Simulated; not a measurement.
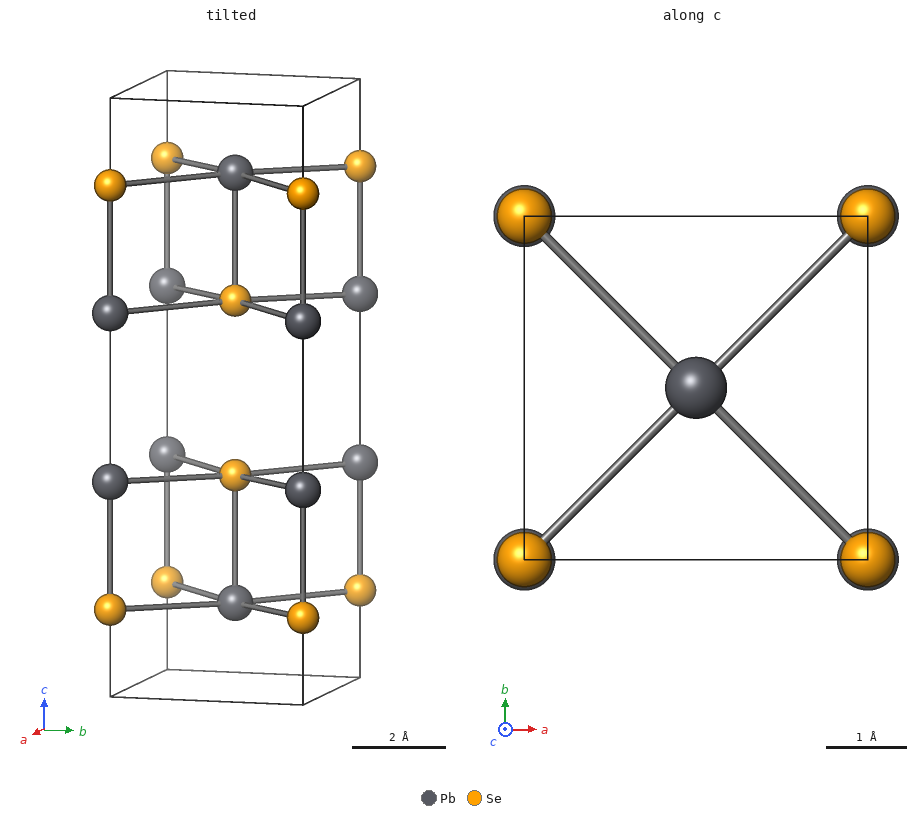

An orthographic ball-and-stick view of the structure, slightly off an axis and along the c axis. The frame is the conventional unit cell; atoms at its boundary are shown with their periodic copies.

PbSe, space group I4/mmm (No. 139), a = 4.347 Å, b = 4.347 Å, c = 13.077 Å, α = 90.00°, β = 90.00°, γ = 90.00°. The cell started as a structure listed in the Materials Project. Earlier steps of the study, as a rule a relaxation of our own, may have changed the cell and positions, so they can lie some per cent off the listed ones. It was the input of a calculation with the program.

This one geometry was computed with an electronic-structure code (DFT, plane waves, PAW) at three levels of theory: HSE06, r2SCAN and PBE.

Q: How does the band gap change with the level of theory?

A: PBE: a gap of 0.57 eV, indirect; r2SCAN: a gap of 0.75 eV, indirect; HSE06: a gap of 1.00 eV, indirect.

Q: Collect the results in a table.

A:
| level | cutoff (eV) | k-mesh of the run's cell | gap (eV) | pressure (GPa) |
| --- | --- | --- | --- | --- |
| HSE06 | 420 | 4×4×4 | 1.00 | 0.6 |
| r2SCAN | 500 | 6×6×6 | 0.75 | 0.9 |
| PBE | 420 | 6×6×6 | 0.57 | 1.9 |

Gaps are taken on the k-mesh or band path of each run.

Wall time of the runs with 4 atoms in the input: PBE single point, 9.6 s; r2SCAN single point, 23 s; HSE06 single point, 4.5 min. They ran on 4 threads of Arm Neoverse N1. The times give a sense of scale, and aren't a controlled comparison. The hosts were shared, so the times are rough. The program was a development build.
